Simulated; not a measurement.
# Vibrational modes of HfPbO₃

HfPbO₃ (space group R3m, No. 160), a = 5.833 Å and c = 7.254 Å. The arrows show how the atoms move in two of the vibrations at the zone centre; half a period later all arrows turn round. Modes computed with PBEsol from the forces in 1 × 1 × 1 supercells with displaced atoms, at the computed lattice constants.

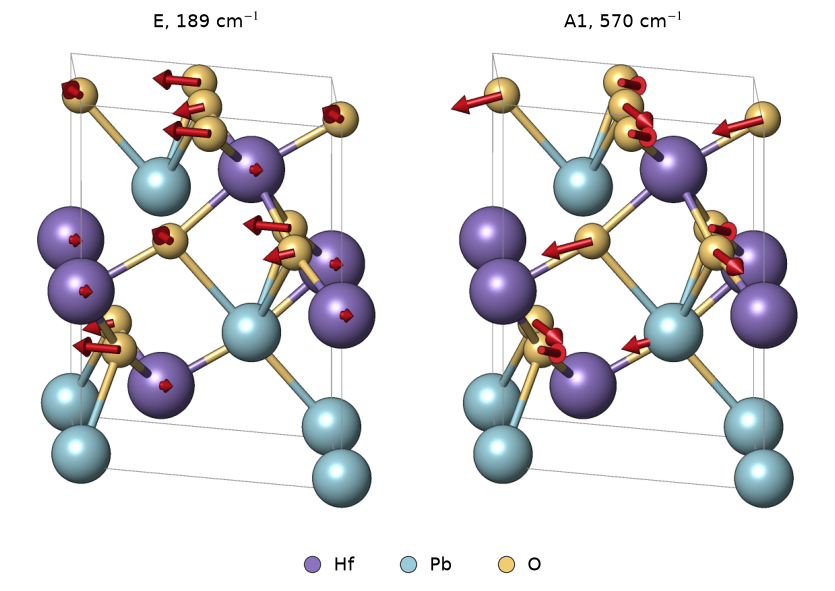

- The E mode at 189 cm⁻¹ is twofold, so the motion can also point elsewhere; in it O has 69 % of the kinetic energy. It is active in infrared absorption and Raman scattering.
- The A1 mode at 570 cm⁻¹: O has 98 % of the kinetic energy. It is active in infrared absorption and Raman scattering.
- For polar vibrations these are the transverse frequencies; the longitudinal partner, which the crystal's own electric field lifts, lies higher.

Whether HfPbO₃ takes this structure at room conditions isn't tested here.

Measured cost: 14 min on 4 threads of Arm Neoverse V1, shared host (DFPT phonons and Raman tensors, PBEsol, HfPbO3, 5 atoms, k-mesh 6×6×6, cutoff 420 eV).
